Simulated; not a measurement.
## Vibrations at H_i in BiBrO (P4/nmm)

Aim: the vibrational modes that H_i brings to BiBrO (P4/nmm) at charge +1. Model: a cell of 48 host atoms with 1 H put in, relaxed beforehand.

Program: an electronic-structure code. Level of theory: plane-wave PAW DFT, PBEsol; finite-displacement force constants among the atoms nearest to a defect, the others at rest. Results are calculated unless marked as measured.

## Step 1: Set-up

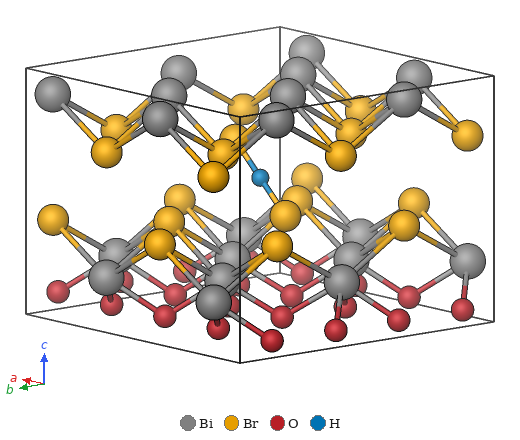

The starting structure, seen from a free direction (bismuth grey, bromine orange, oxygen red, hydrogen blue). Some periodic images of atoms are drawn too.

The cell holds 49 atoms: 16 Bi, 16 Br, 16 O and 1 H. Its edges and angles: a = 11.045 Å, b = 11.045 Å, c = 8.339 Å, α = 90.0°, β = 90.0°, γ = 90.0°. It derives from BiBrO (space group P4/nmm). Nearest the centre at fractional (0.501, 0.375, 0.428): H49 at 0.58 Å, Br8 at 1.40 Å, Br29 at 2.12 Å, Bi27 at 2.78 Å, Br43 at 3.20 Å, Br31 at 3.21 Å, Br18 at 3.66 Å, Br6 at 3.68 Å. The cell carries charge +1.

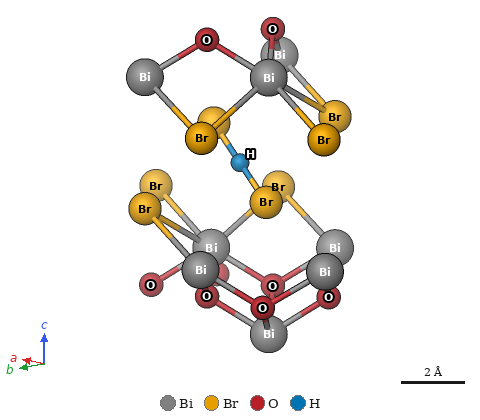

The atoms within 5 Å of the centre.

The cell's shortest repeat is 8.3 Å.

## Step 2: Vibrational modes, charge +1

Displacing only the atoms next to the defect is far cheaper than the whole cell and serves for modes that stay there; each atom costs up to six self-consistent solves.

The 14 atoms nearest to the defect's light atom are displaced in turn, the others stay at rest.

The choice cuts a shell of neighbours at 4.38 Å, so modes on the outermost atoms depend on the cut, which can also split degenerate modes.

The input, phon.qp1.n14/input.yaml:

```yaml
crystal:
  lattice:
    - [7.81015042, 7.81015042, 0.0]
    - [-7.81015042, 7.81015042, 0.0]
    - [0.0, 0.0, 8.33899773]
  atoms:
    - { symbol: Bi, position: [0.12593039178, 0.12293793412, 0.8483722899] }
    - { symbol: Bi, position: [0.37081015892, 0.37430557695, 0.85515866942] }
    - { symbol: Bi, position: [0.11883576846, 0.37431141981, 0.14888678776] }
    - { symbol: Bi, position: [0.37533212579, 0.12027883578, 0.14723046959] }
    - { symbol: Br, position: [0.12335502694, 0.37431043877, 0.6622600501] }
    - { symbol: Br, position: [0.37311727052, 0.12241985572, 0.66046483951] }
    - { symbol: Br, position: [0.12419315696, 0.12447936222, 0.33632205285] }
    - { symbol: Br, position: [0.38233618285, 0.37430341344, 0.36680375441] }
    - { symbol: O, position: [-0.00015984124, -0.00066965216, -0.00180025564] }
    - { symbol: O, position: [0.25005940269, 0.24991659141, 0.00275620322] }
    - { symbol: O, position: [-0.00016098907, 0.25082546785, -0.00180083045] }
    - { symbol: O, position: [0.25042721146, -0.00096523534, -0.00068078089] }
    - { symbol: Bi, position: [0.12593074922, 0.62568652889, 0.84836395138] }
    - { symbol: Bi, position: [0.37408171235, 0.87431293244, 0.84556856978] }
    - { symbol: Bi, position: [0.12369696055, 0.87432019044, 0.1498351894] }
    - { symbol: Bi, position: [0.37533293965, 0.62834944103, 0.14721813362] }
    - { symbol: Br, position: [0.12527249299, 0.87429853502, 0.65992916118] }
    - { symbol: Br, position: [0.37310417911, 0.62618907501, 0.66046290421] }
    - { symbol: Br, position: [0.12418940793, 0.62413338688, 0.33632814491] }
    - { symbol: Br, position: [0.37561690976, 0.87430166238, 0.33569205973] }
    - { symbol: O, position: [-0.00016618614, 0.49778813717, -0.00181803003] }
    - { symbol: O, position: [0.25043610123, 0.74958710048, -0.00067885646] }
    - { symbol: O, position: [-0.00016571727, 0.74928709957, -0.00181410269] }
    - { symbol: O, position: [0.25006931554, 0.49869868448, 0.00275083004] }
    - { symbol: Bi, position: [0.62435815683, 0.12025858738, 0.84916804597] }
    - { symbol: Bi, position: [0.88081948761, 0.37430523447, 0.84750153835] }
    - { symbol: Bi, position: [0.62882105092, 0.37431479267, 0.14117237399] }
    - { symbol: Bi, position: [0.873747029, 0.12293588711, 0.14803270785] }
    - { symbol: Br, position: [0.61735814082, 0.37430723187, 0.62951797966] }
    - { symbol: Br, position: [0.87548919415, 0.12447268251, 0.66003501079] }
    - { symbol: Br, position: [0.62655316022, 0.12242206719, 0.33587727505] }
    - { symbol: Br, position: [0.87628160758, 0.37430307893, 0.33411312926] }
    - { symbol: O, position: [0.49985239358, -0.00114203231, -0.00179305121] }
    - { symbol: O, position: [0.74960296235, 0.24991568175, -0.00638722788] }
    - { symbol: O, position: [0.49982641976, 0.2498794835, -0.00183894001] }
    - { symbol: O, position: [0.74925635429, -0.00096617243, -0.00292930242] }
    - { symbol: Bi, position: [0.62435621029, 0.62836808645, 0.84916092384] }
    - { symbol: Bi, position: [0.87598500183, 0.87431613159, 0.84653959184] }
    - { symbol: Bi, position: [0.62561300137, 0.87431114615, 0.15084556903] }
    - { symbol: Bi, position: [0.87374434565, 0.6256892362, 0.14800666952] }
    - { symbol: Br, position: [0.62406764572, 0.87430716743, 0.66067432906] }
    - { symbol: Br, position: [0.8754885401, 0.62415095306, 0.66005277011] }
    - { symbol: Br, position: [0.62656058031, 0.62619957337, 0.33588943435] }
    - { symbol: Br, position: [0.87441685112, 0.874307534, 0.33646143508] }
    - { symbol: O, position: [0.49982644334, 0.49875440992, -0.00185128043] }
    - { symbol: O, position: [0.74925506181, 0.74959672571, -0.00293971324] }
    - { symbol: O, position: [0.49984657293, 0.74976487789, -0.00179388221] }
    - { symbol: O, position: [0.74960461583, 0.4987176307, -0.00639586424] }
    - { symbol: H, position: [0.49983571487, 0.3743455927, 0.49826825989] }
  host:
    repeats: [2, 2, 1]
    atoms:
      - { symbol: Bi, position: [0.25, 0.25, 0.84960258] }
      - { symbol: Bi, position: [0.75, 0.75, 0.84960258] }
      # ... 10 more atoms of the perfect host
total_charge: 1
basis:
  ecutwfc: 420
  xc_grid: 2
hamiltonian:
  xc: pbesol
kpoints:
  mp_grid: { grid: [1, 1, 1] }
scf:
  occupations: { method: fermi_dirac, width: 0.01 }
  max_iter: 80
output: {}
checkpoint:
  read: "../qp1.relax_smeared.run"
  write: "../phon.qp1.n14.run"
  compress: false
  write_wavefunctions: false
  write_every: 100000
phonons:
  supercell: [1, 1, 1]
  displaced_sites: [1, 3, 4, 5, 7, 15, 17, 24, 26, 28, 30, 36, 42, 48]
```

Started as:

```console
$ dft run input.yaml --threads 4 --pin off --max-ram 7536MiB --backend cpu --events-out ev --progress --plain --runs-dir out
```

Numbers of over 12 decimals in the logs are rounded to 6 here.

The log of the run:

```text
[... repeated set-up lines and file paths are left out, and long positions are rounded to six places ...]
Engine: dft, x86_64-unknown-linux-gnu
Pseudopotentials: kind: paw
Pseudopotential: Bi, paw, valence charge 15, recommended cutoff 420 eV (normal), Bi.paw
Pseudopotential: Br, paw, valence charge 7, recommended cutoff 420 eV (normal), Br.paw
Pseudopotential: O, paw, valence charge 6, recommended cutoff 420 eV (normal), O.paw
Pseudopotential: H, paw, valence charge 1, recommended cutoff 420 eV (normal), H.paw
Functional definition: PBEsol
  exchange = pbesol_x
  correlation = pbesol_c
Crystal: 49 atoms, lattice volume = 1017.332 Å³
Basis set: ecut = 420 eV, 19855 PW (Γ), exchange–correlation on 150×150×120 points (8 copies of the dense FFT grid, shifted against one another)
Bands: 273, of which v1, the nominal top of the filled ones, is band 224 counted from 1 (223 counted from 0)
Symmetry: 1 space group operations
k-points: 1
Non-local potential: Bi, projectors of the file, l = 0: 2, l = 1: 2, l = 2: 2, l = 3: 2
Non-local potential: Br, projectors of the file, l = 0: 2, l = 1: 2, l = 2: 2
Non-local potential: O, projectors of the file, l = 0: 2, l = 1: 2, l = 2: 1
Non-local potential: H, projectors of the file, l = 0: 2, l = 1: 1
PAW form: soft (Blöchl's): semilocal exchange-correlation on the pseudo side does not see the compensation charge
PAW frozen core: Bi, regenerated for the run's functional, and the local potential with it (the file was generated under x = pbe(κ = 0.804, μ = 0.219515), c = pbe(β = 0.066725))
PAW frozen core: Br, regenerated for the run's functional, and the local potential with it (the file was generated under x = pbe(κ = 0.804, μ = 0.219515), c = pbe(β = 0.066725))
PAW frozen core: O, regenerated for the run's functional, and the local potential with it (the file was generated under x = pbe(κ = 0.804, μ = 0.219515), c = pbe(β = 0.066725))
PAW one-centre angular grid: Bi, 590 points (default); XC on 64 Gauss nodes
PAW one-centre angular grid: Br, 110 points (default); XC on 64 Gauss nodes
PAW one-centre angular grid: O, 110 points (default); XC on 64 Gauss nodes
PAW one-centre angular grid: H, 110 points (default); XC on 64 Gauss nodes
Initial density: read from a saved state, or passed on in memory by an earlier SCF of this step, an earlier step, the calling program or the single point that the run made first
Initial wavefunctions: those read from a saved state, or passed on in memory by an earlier step or the calling program
Functional: x = pbesol(κ = 0.804, μ = 0.123457), c = pbesol(β = 0.046)
iter 1 solved again at ethr=8.74e-12 eV; its pass at ethr=3.10e-3 eV (dr2=3.92e-8 eV) is discarded
SCF iter   1: F=—  HF=-248666.672814 eV  |F-HF|=—  |Δ(HF+E_count)|=         —  Δρ=1.74e-6  dr2=3.94e-8  ethr=8.74e-12  ⟨swp⟩=2.0  Hψ=773  notcnv=0
preconditioner: auto → Resta (q_TF=auto, 2.380 Å⁻¹)  ε∞=3.3  [insulator: Δε(μ)=2.420 eV  Ē_g=16.423 eV  σ=0.010 eV  W_gap=1.00  n_scr=230 (ndim 8)  ℏωp=24.6 eV  f_vac=0.010  D(μ)=0.00/eV (n_scr^D=0)  ε∞_Penn≈3.3]
SCF iter   2: F=—  HF=-248666.672814 eV  |F-HF|=—  |Δ(HF+E_count)|=   2.24e-9  Δρ=1.09e-6  dr2=1.31e-8  ethr=8.74e-12  ⟨swp⟩=2.0  Hψ=323  notcnv=0
SCF iter   3: F=—  HF=-248666.672814 eV  |F-HF|=—  |Δ(HF+E_count)|=   2.15e-9  Δρ=6.66e-7  dr2=5.42e-9  ethr=2.92e-12  ⟨swp⟩=2.0  Hψ=340  notcnv=0
SCF iter   4: F=—  HF=-248666.672814 eV  |F-HF|=—  |Δ(HF+E_count)|=   1.31e-9  Δρ=1.51e-7  dr2=3.08e-10  ethr=1.21e-12  ⟨swp⟩=2.0  Hψ=401  notcnv=0
SCF iter   5: F=-248666.672814 eV  HF=-248666.672814 eV  |F-HF|=5.82e-11  |Δ(HF+E_count)|=  1.16e-10  Δρ=6.13e-8  dr2=3.94e-11  ethr=1.00e-12  ⟨swp⟩=5.0  Hψ=963  notcnv=0
SCF 1 converged in 5 iterations: F = -248666.672814 eV  dr2 = 3.94e-11
[...]
SCF 2 converged in 8 iterations: F = -248666.672807 eV  dr2 = 6.22e-12
[...]
SCF 10 converged in 9 iterations: F = -248666.672787 eV  dr2 = 4.51e-12
[...]
SCF 11 converged in 6 iterations: F = -248666.672782 eV  dr2 = 4.20e-12
[...]
SCF 12 converged in 10 iterations: F = -248666.672777 eV  dr2 = 1.29e-12
[...]
SCF 13 converged in 6 iterations: F = -248666.672783 eV  dr2 = 5.47e-12
[...]
SCF 14 converged in 8 iterations: F = -248666.672806 eV  dr2 = 4.51e-12
[...]
SCF 81 converged in 6 iterations: F = -248666.672786 eV  dr2 = 4.29e-12
[...]
SCF 82 converged in 9 iterations: F = -248666.672785 eV  dr2 = 3.78e-12
[...]
SCF 83 converged in 6 iterations: F = -248666.672784 eV  dr2 = 4.28e-12
[...]
SCF 84 converged in 10 iterations: F = -248666.672784 eV  dr2 = 1.32e-12
[...]
SCF 85 converged in 6 iterations: F = -248666.672776 eV  dr2 = 5.27e-12
SCF converged after 5 iterations
Free energy (F): -248666.672814 eV
Harris-Foulkes:  -248666.672814 eV  (|F-HF|=5.82e-11)
Internal energy: -248666.672814 eV  (E = F + TS)
E sigma→0 (E₀):  -248666.672814 eV
Fermi energy:    8.219880 eV
--- Per-component energies (eV) ---
  E_band       = -1986.926012
  E_kinetic    = 9750.004436
  E_local      = -45966.619948  (includes V_loc(G=0)·N_el)
  E_nonlocal   = 10963.424758
  E_hartree    = 17055.107773
  E_xc         = -7770.804091
  E_vxc        = -5482.012933  (∫ρ·V_xc dr)
  E_paw        = -205833.874257  (= ΣΔE_a)
  E_vpaw       = -5361.968213  (= ΣTr[D̂ρ^β])
  E_aug_tail   = 0.030882  (compensation charges beyond the density's cutoff)
  E_ewald      = -26867.419333
  E_core_change = 3.476967  (= ΣΔE_core)
  E_smearing   = -0.000000  (= −TS)
  E_closure    = -0.000000  (closes the sum)
  E_deformation_potential = 14.006364  (in the stress; not in F)
  Σ components = -248666.672814   (vs F -248666.672814, Δ=0.00e0)
--- Forces (eV/Å), atoms counted from 1 ---
  atom   1  Bi    -0.00008436    -0.00082194    -0.00104740
  atom   2  Bi    -0.00000208     0.00108317    -0.00126260
  [... 3 atoms left out ...]
  atom   6  Br     0.00034972    -0.00037344     0.00039646
  [... 1 atom left out ...]
  atom   8  Br    -0.00347100    -0.00304895    -0.00255140
  [... 9 atoms left out ...]
  atom  18  Br    -0.00027199     0.00074609     0.00031225
  [... 8 atoms left out ...]
  atom  27  Bi    -0.00055044     0.00027649     0.00151480
  [... 1 atom left out ...]
  atom  29  Br     0.00279345     0.00325668     0.00334249
  [... 1 atom left out ...]
  atom  31  Br     0.00009097    -0.00008994     0.00041082
  [... 11 atoms left out ...]
  atom  43  Br    -0.00017296     0.00004653     0.00011236
  [... 1 atom left out ...]
  atom  45  O     -0.00019229     0.00119368     0.00084486
  [... 3 atoms left out ...]
  atom  49  H      0.00049710    -0.00029542    -0.00127600
  max |Σ_I F_I| component: 8.86e-7 eV/Å
--- Band table (eV) ---
  k-point 0: bands = ["-15.0413", "-15.0184", "-15.0121", "-15.0014", [... 265 left out ...] "13.3570", "13.5862", "13.7591", "13.9899"]
--- Phonons: 84 displaced members + reference (amplitude 0.0025 Å, Σ member SCF iterations 644) ---
  symmetry images taken by strict's conditions (phonons.symmetry_images: auto; settled by no image being taken that strict refuses)
  force constants formed among 14 of 49 sites (Bi 1, Bi 3, Br 4, Br 5, Br 7, Bi 15, Br 17, Bi 24, Bi 26, Br 28, Br 30, Bi 36, Br 42, H 48); the other 35 at rest. The modes move the named sites alone.
  the frequencies, the zero-point energy and the sums are of the block with the acoustic sum rule laid on its rows. Row sums over every site: 1.8e-4 eV/Å² at the most
  transpose residual: 7.8e-5 eV/Å²
  largest component of a force at the reference: 3.5e-3 eV/Å on a named site, 1.7e-3 eV/Å on a site at rest
  frequencies among the named sites at Γ of the cell (cm⁻¹): 55.63 67.29 67.56 71.22 73.92 74.54 74.65 77.59 77.65 82.81 84.16 86.20 86.55 87.68 87.92 89.35 90.16 90.47 92.81 93.12 96.11 96.36 96.74 99.79 100.59 102.67 103.56 106.75 110.80 112.77 116.29 [...]
  unstable modes among the named sites: 0
  frequencies as built, with no sum rule (cm⁻¹): 55.63 67.29 67.56 71.22 73.92 74.54 74.65 77.59 77.65 82.81 84.16 86.20 86.55 87.68 87.92 89.35 90.17 90.47 92.81 93.12 96.11 96.36 96.74 99.79 100.59 102.68 103.56 106.75 110.80 112.77 116.29 121.44 123.67 [...]
  zero-point energy: 0.377911 eV/cell   skipped modes (ω ≤ 0): 0
  not written: the harmonic force-constant file, the file of eigenvectors (these modes' are written with the force constants), the density of states and the dispersion, which are of every site
```

Elapsed: 5.6 min, on 4 threads of Intel Xeon Platinum 8488C (Sapphire Rapids), shared host; peak memory 1.3 GiB.

Reading the cycles: dr2 is the Hartree energy of the density residual (eV), the measure of convergence; HF is the Harris–Foulkes estimate of the energy, which meets the free energy F at convergence.

Frequencies (cm⁻¹): 56, 67, 68, 71, 74, 75, 75, 78, 78, 83, 84, 86, 87, 88, 88, 89, 90, 90, 93, 93, 96, 96, 97, 100, 101, 103, 104, 107, 111, 113, 116, 121, 124, 127, 137, 139, 145, 155, 208, 565, 659, 963.

The highest modes, neighbours within 0.3 cm⁻¹ together, with the atoms that hold the largest share of the mass-weighted motion:

| mode (cm⁻¹) | modes | mostly on | share |
| --- | --- | --- | --- |
| 963 | 1 | H49 | 0.99 |
| 659 | 1 | H49 | 1.00 |
| 565 | 1 | H49 | 0.99 |
| 208 | 1 | 2 Br atoms | 1.00 |
| 155 | 1 | 6 Bi atoms | 0.98 |
| 145 | 1 | 6 Bi atoms | 0.99 |
| 139 | 1 | 6 Bi atoms | 0.96 |
| 137 | 1 | 6 Bi atoms | 0.82 |
| 127 | 1 | 6 Bi atoms | 0.97 |
| 124 | 1 | 4 Bi atoms | 0.97 |
| 121 | 1 | 6 Bi atoms | 0.94 |
| 116 | 1 | 6 Bi atoms | 0.68 |

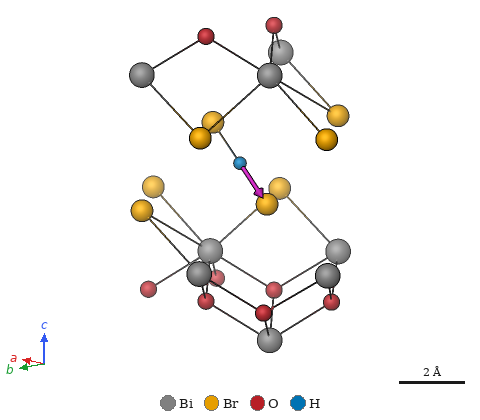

Displacements in the mode at 963 cm⁻¹; arrows are exaggerated.

The same force constants with one atom's mass changed (harmonic; one of equivalent atoms and modes; a selection: the three modes with most weight on each atom were tried, and rows pass where the shift fits the atom's share). 0.113 u is the muon, whose zero-point motion makes the harmonic value poor.

| atom | mass (u) | new mass (u) | mode (cm⁻¹) | with the new mass (cm⁻¹) | old over new |
| --- | --- | --- | --- | --- | --- |
| H49 | 1.008 | 0.113 | 963 | 2862 | 0.336 |
| H49 | 1.008 | 0.113 | 659 | 1962 | 0.336 |
| H49 | 1.008 | 0.113 | 565 | 1680 | 0.337 |
| H49 | 1.008 | 2.014 | 963 | 684 | 1.409 |
| H49 | 1.008 | 2.014 | 659 | 467 | 1.412 |
| H49 | 1.008 | 2.014 | 565 | 402 | 1.408 |
| H49 | 1.008 | 3.016 | 963 | 561 | 1.718 |
| H49 | 1.008 | 3.016 | 659 | 382 | 1.725 |
| H49 | 1.008 | 3.016 | 565 | 329 | 1.716 |

## Step 3: Fewer atoms displaced

How many atoms must move for the mode to settle, and what does each cost?

The input phon.qp1.n1/input.yaml has the atoms of phon.qp1.n14/input.yaml; these sections differ:

```yaml
checkpoint:
  read: "../qp1.relax_smeared.run"
  write: "../phon.qp1.n1.run"
  compress: false
  write_wavefunctions: false
  write_every: 100000
phonons:
  supercell: [1, 1, 1]
  displaced_sites: [48]
```

The log of the run:

```text
[...]
Crystal: 49 atoms, lattice volume = 1017.332 Å³
Basis set: ecut = 420 eV, 19855 PW (Γ), exchange–correlation on 150×150×120 points (8 copies of the dense FFT grid, shifted against one another)
Bands: 273, of which v1, the nominal top of the filled ones, is band 224 counted from 1 (223 counted from 0)
[... 1 set-up line as in the run before ...]
k-points: 1
[...]
--- Band table (eV) ---
[...]
force constants formed among 1 of 49 sites (H 48); the other 48 at rest. The modes move the named sites alone.
[...]
transpose residual: 1.3e-5 eV/Å²
[...]
frequencies among the named sites at Γ of the cell (cm⁻¹): 563.24 657.90 959.75
  unstable modes among the named sites: 0
  frequencies as built, with no sum rule (cm⁻¹): 563.24 657.90 959.76
  zero-point energy: 0.135198 eV/cell   skipped modes (ω ≤ 0): 0
[...]
[key lines of the parts left out:]
SCF converged after 5 iterations
Free energy (F): -248666.672814 eV
Fermi energy:    8.219880 eV
```

Elapsed: 27 s, on 4 threads; peak memory 1.3 GiB.

The three highest modes against the number of displaced atoms:

```csv
atoms,modes (cm⁻¹),time
1,"960, 658, 563",27 s
2,"961, 658, 564",53 s
4,"962, 659, 565",1.9 min
8,"962, 659, 565",4.2 min
14,"963, 659, 565",5.6 min
```

## Step 4: What came out

```json
{
  "atoms displaced": "14",
  "highest modes": "963, 659, 565, 208 cm⁻¹",
  "highest mode lies on": "H49, share 0.99"
}
```

The highest mode among the displaced atoms lies at 963 cm⁻¹, with a share of 0.99 on H49. More than 3 % above the host's highest zone-centre mode (508 cm⁻¹, from a linear-response run of the host's unit cell, which may be at another functional or a lower cutoff, so it is good to some per cent) lie 963 cm⁻¹ (H49), 659 cm⁻¹ (H49), 565 cm⁻¹ (H49). A mode above the host's spectrum can't spread into the crystal, and holding atoms can only lower the highest mode, so that one is local unless the host has higher modes off the zone centre. In the relaxed cell the nearest neighbours of H49 are Br29 at 1.70 Å, Br8 at 1.70 Å and Bi2 at 3.30 Å. Deuterium moves the 963 cm⁻¹ mode to 684 cm⁻¹, a ratio of 1.409 against √2 = 1.414 for a hydrogen on a fixed wall. The highest mode is within 1 % of its last value from 1 atom on, at 27 s against 5.6 min. Limits: harmonic modes at zero temperature, the far atoms held, one cell of 49 atoms sampled at the zone centre, and PBEsol's own bond lengths, which move frequencies by a few per cent.

[Logs are printed without paths, hosts, clocks, repeated set-up lines and the standing remarks that a program may print on its own settings, such as how far it seeks lower states.]

[Hosts, paths, dates, database ids (printed as entryN), source tags and the programs' standing remarks are cut or masked in the printed files.]

[For some hosts the program warned that the k-mesh of the response run may be too coarse for force constants and the static dielectric constant; such warnings are not shown here.]
